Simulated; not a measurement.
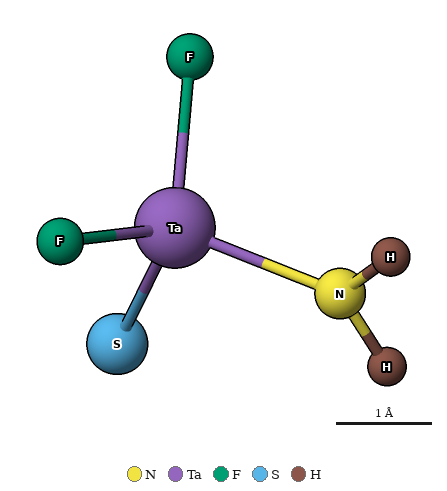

The structure as given in the input (ball-and-stick view, seen at a tilt). Sticks mark near contacts. Bond lengths as drawn: F–Ta 1.87 Å, H–N 1.01 Å, N–Ta 1.95 Å and S–Ta 2.16 Å.

**Run report: TaNH2SF2, molecular dynamics (part 1 of 2)**

System: TaNH2SF2, SMILES [NH2][Ta]([F])([F])=[S].
Method: RKS revPBE-d3bjatm/def2-SVP.

The geometry comes from this level: PBE0-D4/def2-TZVP.

### Input file
```yaml
crystal:
  periodic: [false, false, false]
  atoms:
    - {symbol: N, position_ang: [-0.893768, 0.631677, 0.487755]}
    - {symbol: Ta, position_ang: [0.568116, -0.426256, -0.248754]}
    - {symbol: F, position_ang: [2.162262, -0.005608, 0.637636]}
    - {symbol: F, position_ang: [0.203612, -2.248942, -0.027678]}
    - {symbol: S, position_ang: [0.662821, 0.109741, -2.334642]}
    - {symbol: H, position_ang: [-1.171591, 0.585886, 1.459881]}
    - {symbol: H, position_ang: [-1.470252, 1.285502, -0.019799]}
basis:
  gaussian: {orbitals: def2-SVP}
hamiltonian: {xc: {name: revPBE}, dispersion: d3bjatm}
md: {timestep: 0.5 fs, n_steps: 30, ensemble: nve, temperature: 700, initial_velocities: maxwell_boltzmann, seed: 578}
```

Launch command:
```bash
dft run in.yaml --threads 4 --pin off --events-out ev --progress --plain --max-ram 10444MiB
```

### The program's output
```
Functional definition: revPBE
  name "revPBE"
  cite "Zhang & Yang, Phys. Rev. Lett. 80, 890 (1998) doi:10.1103/PhysRevLett.80.890"
  cite "Perdew, Burke & Ernzerhof, Phys. Rev. Lett. 77, 3865 (1996) doi:10.1103/PhysRevLett.77.3865"
  parameter kappa = 1.245
  parameter beta = 0.06672455060314922
  exchange = pbe_x(kappa = kappa, mu = beta*pi^2/3)
  correlation = pbe_c(beta = beta)
1093 factors; their error is unknown
mean field evaluation 1: about -19327.8393 eV, gradient 7.6e1 eV
mean field evaluation 2: about -19247.7595 eV, gradient 2.0e2 eV
mean field evaluation 4: about -19333.5885 eV, gradient 4.3e1 eV
mean field evaluation 8: about -19338.8174 eV, gradient 5.2e-1 eV
mean field evaluation 16: about -19338.7470 eV, gradient 2.5e-3 eV
mean field -19338.74700674 eV, -710.6858442241 hartree, gradient 5.8e-5 eV, S^2 0.000000; 0 other end points of the search recorded, 0 dependent functions left out
the calculation of the forces begins
reference -19338.74708101 eV, -710.6858469536 hartree; 28, 28 occupied and 74, 74 virtual orbitals, 1093 factors
md step     0: t =     0.00 fs  T =   700.0 K  F+E_penalty+E_count = -19339.09033755 eV  E_kin = 0.452410 eV  conserved = -19338.63792755 eV  (31 SCF iters)
these checks for a lower state are left out or cut short: starts, cluster_reference, orbital_swaps, neighbouring_geometries, increment
1093 factors; their error is unknown
mean field -19338.74579265 eV, -710.6857996073 hartree, gradient 1.1e-5 eV, S^2 0.000000; 0 other end points of the search recorded, 0 dependent functions left out
the calculation of the forces begins
reference -19338.74586700 eV, -710.6858023394 hartree; 28, 28 occupied and 74, 74 virtual orbitals, 1093 factors
md step     1: t =     0.50 fs  T =   698.5 K  F+E_penalty+E_count = -19339.08922068 eV  E_kin = 0.451443 eV  conserved = -19338.63777810 eV  (32 SCF iters)
[... from here on the SCF iterations and repeated set-up lines of each step are left out, up to the last step ...]
md step     2: t =     1.00 fs  T =   696.0 K  F+E_penalty+E_count = -19339.08750866 eV  E_kin = 0.449806 eV  conserved = -19338.63770288 eV  (33 SCF iters)
md step     3: t =     1.50 fs  T =   694.1 K  F+E_penalty+E_count = -19339.08634063 eV  E_kin = 0.448596 eV  conserved = -19338.63774450 eV  (33 SCF iters)
md step     4: t =     2.00 fs  T =   691.9 K  F+E_penalty+E_count = -19339.08508139 eV  E_kin = 0.447202 eV  conserved = -19338.63787988 eV  (33 SCF iters)
md step     5: t =     2.50 fs  T =   686.4 K  F+E_penalty+E_count = -19339.08167454 eV  E_kin = 0.443643 eV  conserved = -19338.63803108 eV  (32 SCF iters)
md step     6: t =     3.00 fs  T =   674.1 K  F+E_penalty+E_count = -19339.07381309 eV  E_kin = 0.435699 eV  conserved = -19338.63811414 eV  (32 SCF iters)
md step     7: t =     3.50 fs  T =   653.1 K  F+E_penalty+E_count = -19339.06021400 eV  E_kin = 0.422128 eV  conserved = -19338.63808600 eV  (32 SCF iters)
md step     8: t =     4.00 fs  T =   624.1 K  F+E_penalty+E_count = -19339.04129482 eV  E_kin = 0.403336 eV  conserved = -19338.63795879 eV  (32 SCF iters)
md step     9: t =     4.50 fs  T =   589.9 K  F+E_penalty+E_count = -19339.01901424 eV  E_kin = 0.381232 eV  conserved = -19338.63778260 eV  (33 SCF iters)
md step    10: t =     5.00 fs  T =   554.7 K  F+E_penalty+E_count = -19338.99611092 eV  E_kin = 0.358493 eV  conserved = -19338.63761805 eV  (33 SCF iters)
md step    11: t =     5.50 fs  T =   522.4 K  F+E_penalty+E_count = -19338.97516005 eV  E_kin = 0.337647 eV  conserved = -19338.63751347 eV  (33 SCF iters)
md step    12: t =     6.00 fs  T =   495.6 K  F+E_penalty+E_count = -19338.95780209 eV  E_kin = 0.320308 eV  conserved = -19338.63749417 eV  (33 SCF iters)
md step    13: t =     6.50 fs  T =   474.7 K  F+E_penalty+E_count = -19338.94433216 eV  E_kin = 0.306773 eV  conserved = -19338.63755953 eV  (33 SCF iters)
md step    14: t =     7.00 fs  T =   458.0 K  F+E_penalty+E_count = -19338.93370761 eV  E_kin = 0.296023 eV  conserved = -19338.63768480 eV  (33 SCF iters)
md step    15: t =     7.50 fs  T =   442.7 K  F+E_penalty+E_count = -19338.92394948 eV  E_kin = 0.286124 eV  conserved = -19338.63782585 eV  (33 SCF iters)
md step    16: t =     8.00 fs  T =   425.4 K  F+E_penalty+E_count = -19338.91285330 eV  E_kin = 0.274925 eV  conserved = -19338.63792823 eV  (33 SCF iters)
md step    17: t =     8.50 fs  T =   403.7 K  F+E_penalty+E_count = -19338.89884894 eV  E_kin = 0.260905 eV  conserved = -19338.63794381 eV  (33 SCF iters)
md step    18: t =     9.00 fs  T =   377.4 K  F+E_penalty+E_count = -19338.88174319 eV  E_kin = 0.243891 eV  conserved = -19338.63785256 eV  (32 SCF iters)
md step    19: t =     9.50 fs  T =   348.6 K  F+E_penalty+E_count = -19338.86300283 eV  E_kin = 0.225321 eV  conserved = -19338.63768208 eV  (33 SCF iters)
md step    20: t =    10.00 fs  T =   321.5 K  F+E_penalty+E_count = -19338.84529551 eV  E_kin = 0.207788 eV  conserved = -19338.63750773 eV  (33 SCF iters)
md step    21: t =    10.50 fs  T =   300.0 K  F+E_penalty+E_count = -19338.83131327 eV  E_kin = 0.193893 eV  conserved = -19338.63742075 eV  (33 SCF iters)
md step    22: t =    11.00 fs  T =   286.1 K  F+E_penalty+E_count = -19338.82238627 eV  E_kin = 0.184913 eV  conserved = -19338.63747324 eV  (33 SCF iters)
md step    23: t =    11.50 fs  T =   278.6 K  F+E_penalty+E_count = -19338.81770326 eV  E_kin = 0.180063 eV  conserved = -19338.63764018 eV  (33 SCF iters)
md step    24: t =    12.00 fs  T =   273.6 K  F+E_penalty+E_count = -19338.81469135 eV  E_kin = 0.176858 eV  conserved = -19338.63783332 eV  (33 SCF iters)
md step    25: t =    12.50 fs  T =   266.7 K  F+E_penalty+E_count = -19338.81035202 eV  E_kin = 0.172397 eV  conserved = -19338.63795549 eV  (34 SCF iters)
md step    26: t =    13.00 fs  T =   255.0 K  F+E_penalty+E_count = -19338.80273745 eV  E_kin = 0.164781 eV  conserved = -19338.63795609 eV  (34 SCF iters)
md step    27: t =    13.50 fs  T =   238.1 K  F+E_penalty+E_count = -19338.79176017 eV  E_kin = 0.153915 eV  conserved = -19338.63784525 eV  (33 SCF iters)
md step    28: t =    14.00 fs  T =   218.8 K  F+E_penalty+E_count = -19338.77907661 eV  E_kin = 0.141401 eV  conserved = -19338.63767524 eV  (34 SCF iters)
md step    29: t =    14.50 fs  T =   200.8 K  F+E_penalty+E_count = -19338.76730077 eV  E_kin = 0.129791 eV  conserved = -19338.63751005 eV  (34 SCF iters)
these checks for a lower state are left out or cut short: starts, cluster_reference, orbital_swaps, neighbouring_geometries, increment
1093 factors; their error is unknown
mean field -19338.41768172 eV, -710.6737417527 hartree, gradient 1.4e-5 eV, S^2 0.000000; 0 other end points of the search recorded, 0 dependent functions left out
the calculation of the forces begins
reference -19338.41775739 eV, -710.6737445337 hartree; 28, 28 occupied and 74, 74 virtual orbitals, 1093 factors
1093 factors; their error is unknown
mean field evaluation 256: about -19223.9906 eV, gradient 2.3e2 eV
mean field -19338.41768172 eV, -710.6737417527 hartree, gradient 1.5e-5 eV, S^2 0.000000; 1 other end points of the search recorded, 0 dependent functions left out
the calculation of the forces begins
reference -19338.41775739 eV, -710.6737445337 hartree; 28, 28 occupied and 74, 74 virtual orbitals, 1093 factors
md step    30: t =    15.00 fs  T =   188.2 K  F+E_penalty+E_count = -19338.75900519 eV  E_kin = 0.121603 eV  conserved = -19338.63740225 eV  (32 SCF iters)
```

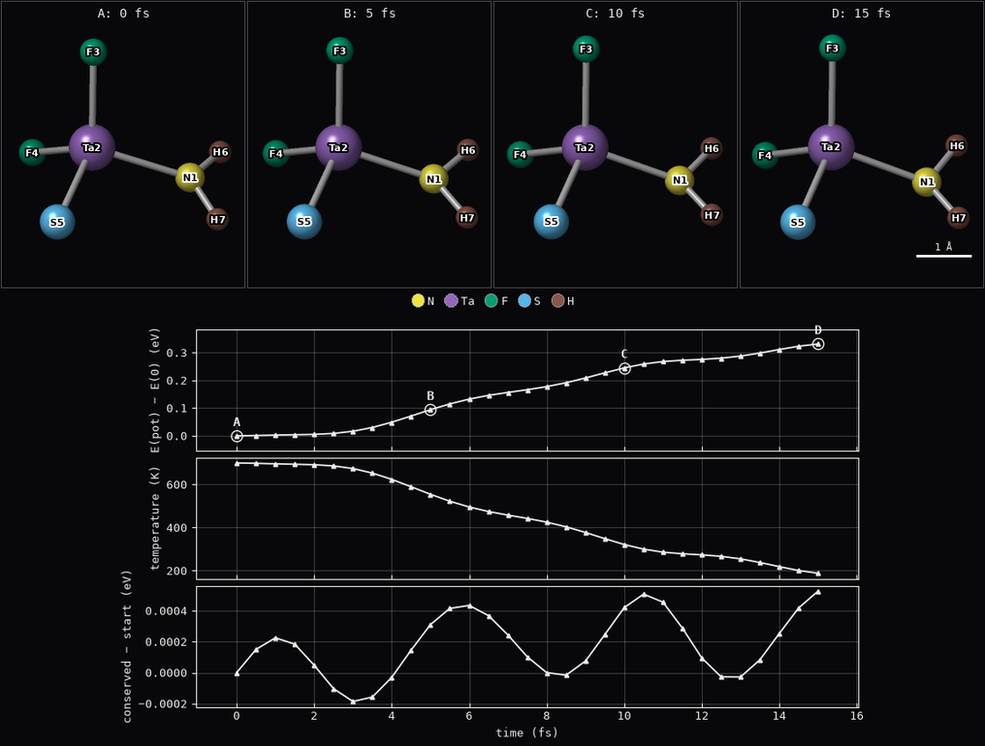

Frames of the molecular dynamics (ball-and-stick, seen at a tilt) above the curves, on which the letters mark them. The trajectory kept here has 31 frames over 15 fs. The temperature starts at 700 K, ranges from 188 to 700 K and averages 302 K over the second half. The potential energy ends 0.331 eV above its first value. The conserved quantity stays within 0.00071 eV. After an unweighted best fit of the last frame on the first, the root-mean-square displacement is 0.12 Å.

```
Total energy: -19338.75908087 eV, -710.6862879401 hartree
Atom 0 at    -0.921152     0.628964     0.390237 Å, force    -0.489991     1.260696     0.516747 eV/Å
Atom 1 at     0.571093    -0.416816    -0.245006 Å, force     1.196784    -3.415642     1.247001 eV/Å
Atom 2 at     2.242465     0.038181     0.664099 Å, force    -1.155707    -0.168804    -0.590105 eV/Å
Atom 3 at     0.149798    -2.403783    -0.049813 Å, force     0.494192     2.621780    -0.203887 eV/Å
Atom 4 at     0.633156     0.115983    -2.312638 Å, force     0.123746     0.316945    -1.047214 eV/Å
Atom 5 at    -0.984775     0.659859     1.435288 Å, force    -0.382681     0.237218    -0.646544 eV/Å
Atom 6 at    -1.364785     1.449221    -0.094280 Å, force     0.213657    -0.852194     0.724001 eV/Å
Dipole moment:    -0.441802     0.506872     0.500448 e Å
```

### Trajectory as extended XYZ (Å, eV, eV/Å), 28 of the 31 frames kept, from step=0 to step=30
```
7
Properties=species:S:1:pos:R:3:forces:R:3 step=0 time_fs=0.0 energy=-19339.09034 temperature=700.0
N    -0.8938    0.6317    0.4878    0.1759  -0.0955  -0.1959
Ta    0.5681   -0.4263   -0.2488   -0.0870   0.0157   0.2039
F     2.1623   -0.0056    0.6376    0.7589   0.2461   0.3848
F     0.2036   -2.2489   -0.0277   -0.2064  -0.8596   0.0569
S     0.6628    0.1097   -2.3346    0.0110   0.2292  -0.8056
H    -1.1716    0.5859    1.4599   -0.2066  -0.0194   0.6734
H    -1.4703    1.2855   -0.0198   -0.4458   0.4834  -0.3176
7
Properties=species:S:1:pos:R:3:forces:R:3 step=1 time_fs=0.5 energy=-19339.08922 temperature=698.5
N    -0.8922    0.6290    0.4826    0.2022  -0.1685   0.0174
Ta    0.5680   -0.4255   -0.2488    0.0325  -0.2910   0.2700
F     2.1650   -0.0043    0.6386    0.6791   0.2320   0.3427
F     0.2016   -2.2558   -0.0282   -0.1637  -0.6311   0.0335
S     0.6618    0.1096   -2.3326    0.0153   0.2484  -0.8561
H    -1.1661    0.5942    1.4566   -0.1775  -0.0492   0.6849
H    -1.4617    1.2893   -0.0132   -0.5880   0.6594  -0.4925
7
Properties=species:S:1:pos:R:3:forces:R:3 step=2 time_fs=1.0 energy=-19339.08751 temperature=696.0
N    -0.8906    0.6264    0.4775    0.1374  -0.1655   0.2455
Ta    0.5679   -0.4248   -0.2488    0.1557  -0.5912   0.3341
F     2.1679   -0.0030    0.6396    0.5980   0.2174   0.3001
F     0.1995   -2.2628   -0.0288   -0.1221  -0.4091   0.0112
S     0.6607    0.1094   -2.3307    0.0199   0.2670  -0.9057
H    -1.1610    0.6023    1.4550   -0.1286  -0.0765   0.6161
H    -1.4545    1.2947   -0.0078   -0.6603   0.7579  -0.6013
7
Properties=species:S:1:pos:R:3:forces:R:3 step=3 time_fs=1.5 energy=-19339.08634 temperature=694.1
N    -0.8890    0.6236    0.4724   -0.0264  -0.0636   0.4649
Ta    0.5679   -0.4240   -0.2488    0.2819  -0.8835   0.3957
F     2.1708   -0.0016    0.6406    0.5163   0.2025   0.2571
F     0.1974   -2.2698   -0.0293   -0.0816  -0.1944  -0.0100
S     0.6597    0.1093   -2.3289    0.0246   0.2849  -0.9545
H    -1.1562    0.6103    1.4548   -0.0655  -0.1028   0.4792
H    -1.4489    1.3019   -0.0039   -0.6491   0.7570  -0.6325
7
Properties=species:S:1:pos:R:3:forces:R:3 step=4 time_fs=2.0 energy=-19339.08508 temperature=691.9
N    -0.8875    0.6209    0.4674   -0.2797   0.1416   0.6574
Ta    0.5678   -0.4233   -0.2488    0.4104  -1.1666   0.4548
F     2.1738   -0.0003    0.6416    0.4340   0.1873   0.2141
F     0.1953   -2.2768   -0.0298   -0.0426   0.0123  -0.0300
S     0.6586    0.1091   -2.3271    0.0296   0.3020  -1.0021
H    -1.1516    0.6181    1.4558    0.0047  -0.1291   0.2948
H    -1.4449    1.3109   -0.0015   -0.5564   0.6525  -0.5890
7
Properties=species:S:1:pos:R:3:forces:R:3 step=6 time_fs=3.0 energy=-19339.07381 temperature=674.1
N    -0.8845    0.6156    0.4578   -0.9442   0.7858   0.9319
Ta    0.5676   -0.4219   -0.2488    0.6691  -1.6998   0.5647
F     2.1799    0.0026    0.6438    0.2694   0.1562   0.1282
F     0.1911   -2.2908   -0.0309    0.0312   0.4002  -0.0663
S     0.6565    0.1090   -2.3237    0.0398   0.3334  -1.0925
H    -1.1421    0.6326    1.4593    0.1376  -0.1825  -0.1177
H    -1.4404    1.3331   -0.0006   -0.2029   0.2068  -0.3484
7
Properties=species:S:1:pos:R:3:forces:R:3 step=7 time_fs=3.5 energy=-19339.06021 temperature=653.1
N    -0.8832    0.6131    0.4532   -1.2858   1.1571   1.0147
Ta    0.5676   -0.4212   -0.2488    0.7962  -1.9471   0.6160
F     2.1830    0.0040    0.6450    0.1874   0.1404   0.0856
F     0.1891   -2.2977   -0.0315    0.0657   0.5809  -0.0826
S     0.6555    0.1089   -2.3222    0.0449   0.3475  -1.1342
H    -1.1370    0.6392    1.4609    0.1887  -0.2086  -0.3005
H    -1.4391    1.3453   -0.0015    0.0029  -0.0703  -0.1990
```

Timing: the run behind this (7 atoms in its input) took 30 s (wall time) on 4 threads of Arm Neoverse V2. The host was shared with other jobs. The program was a development build.
